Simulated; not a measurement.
**CHAlN (quartet): trial inputs and their diagnosis**

3 inputs are run for CHAlN (quartet) as typed; the log has to tell whether the result can be used and what must change.

Method: the settings change from run to run; program: unnamed code, Gaussian basis.

17 further runs of the same task are left out: 3 that didn't finish, 14 set aside as unsound or not needed. Runs told in other sessions of the task aren't counted.

### Step 1. The geometry

The geometry is a PBE0/def2-TZVP stationary point (not a proven minimum) of the parent state, kept for this charge and spin.

4 atoms, charge 0, spin multiplicity 4.

Atoms are counted from 1 here; the program's logs count them from 0.

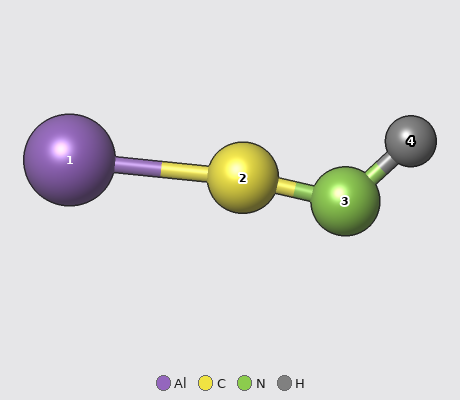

The structure; aluminium purple, carbon yellow, nitrogen green, hydrogen grey; atoms are numbered from 1 in the order of the file.

### Step 2. Try 1

Input file in.yaml:

```yaml
crystal:
  periodic: [false, false, false]
  atoms:
    - {symbol: Al, position_ang: [-0.000010, -0.130819, 2.269156]}
    - {symbol: C, position_ang: [0.000100, -0.117705, 0.267760]}
    - {symbol: N, position_ang: [-0.000031, -0.260415, -0.931731]}
    - {symbol: H, position_ang: [-0.000059, 0.508939, -1.605185]}
basis:
  gaussian: {orbitals: def2-SVP}
magnetization: {spin_polarized: false, initial_magnetization: 3}
correlation: {active_space: {ras: {orbitals: [12, 3, 36], electrons: 28, max_holes: 2, max_particles: 2}, fixed_orbitals: true}}
accuracy: high
```

On the command line:

```
$ dft run in.yaml --threads 1 --pin off --events-out ev --progress --plain --max-ram 2393MiB
```

Output:

```text
Functional definition: HF
  name "HF"
  cite "Fock, Z. Phys. 61, 126 (1930) doi:10.1007/BF01340294"
  parent pbe
  exchange = exact_x
  correlation = 0
1027 factors; integrals over basis functions are off by at most 3.7e-9 eV
mean field evaluation 1: about -9098.6634 eV, gradient 2.8e1 eV
mean field evaluation 2: about -9098.6681 eV, gradient 2.8e1 eV
mean field evaluation 4: about -9102.7699 eV, gradient 4.0e0 eV
mean field evaluation 8: about -9103.2759 eV, gradient 1.9e-1 eV
mean field evaluation 16: about -9102.2068 eV, gradient 5.1e0 eV
mean field evaluation 32: about -9101.8668 eV, gradient 1.9e0 eV
mean field -9103.27589799 eV, -334.5392188290 hartree, gradient 2.3e-8 eV, S^2 3.750000; 6 other end points of the search recorded, 0 dependent functions left out
reference -9103.27589799 eV, -334.5392188290 hartree; 15, 12 occupied and 36, 39 virtual orbitals, 1027 factors
Error: 28 electrons in 51 orbitals form no window around the highest filled level of the reference
```

It took 1.1 s on 1 thread of Arm Neoverse V1, shared host.

Diagnosis: The run stopped with an error. The electron count of the restricted space is wrong. Fix: count the correlated electrons again.

### Step 3. Try 2

Input file in.yaml:

```yaml
crystal:
  periodic: [false, false, false]
  atoms:
    - {symbol: Al, position_ang: [-0.000010, -0.130819, 2.269156]}
    - {symbol: C, position_ang: [0.000100, -0.117705, 0.267760]}
    - {symbol: N, position_ang: [-0.000031, -0.260415, -0.931731]}
    - {symbol: H, position_ang: [-0.000059, 0.508939, -1.605185]}
basis:
  gaussian: {orbitals: 6-31G}
magnetization: {spin_polarized: false, initial_magnetization: 3}
hamiltonian: {xc: pbe}
correlation: {active_space: {window: {electrons: 5, orbitals: 5}}}
```

Launched as before.

Output:

```text
Error: invalid value for `correlation.active_space`: it starts from restricted Hartree–Fock orbitals; set hamiltonian.xc: hf without magnetization.spin_polarized
```

Run time: 0.03 s. Hardware: 1 thread of Arm Neoverse V1, shared host.

**Diagnosis.** The run was refused. An active space is asked on a functional's orbitals. Fix: start from Hartree-Fock.

### Step 4. Try 3

Input file in.yaml:

```yaml
crystal:
  periodic: [false, false, false]
  atoms:
    - {symbol: Al, position_ang: [-0.000010, -0.130819, 2.269156]}
    - {symbol: C, position_ang: [0.000100, -0.117705, 0.267760]}
    - {symbol: N, position_ang: [-0.000031, -0.260415, -0.931731]}
    - {symbol: H, position_ang: [-0.000059, 0.508939, -1.605185]}
basis:
  gaussian: {orbitals: cc-pVDZ, fitting: {mean_field: def2-universal-jkfit}}
magnetization: {spin_polarized: false, initial_magnetization: 3}
correlation: {method: fic_mrcisd_q, electrons: all, diis_vectors: 12}
```

Launched as before.

Output:

```text
Error: "diis_vectors" apply only to coupled cluster; leave them out
```

It took 0.03 s on 1 thread of Arm Neoverse V1, shared host.

**Diagnosis.** The run was refused. It says: «"diis_vectors" apply only to coupled cluster».

### Step 5. How the runs ended

```csv
try,level,ended,cause,time
1,CISD/def2-SVP,stopped by an error,the electron count of the restricted space is wrong,1.1 s
2,"CASSCF(5,5)/6-31G",refused,an active space is asked on a functional's orbitals,0.03 s
3,'fic_mrcisd_q'/cc-pVDZ,refused,"diis_vectors" apply only to coupled cluster,0.03 s
```

1 stopped by an error, 2 refused.
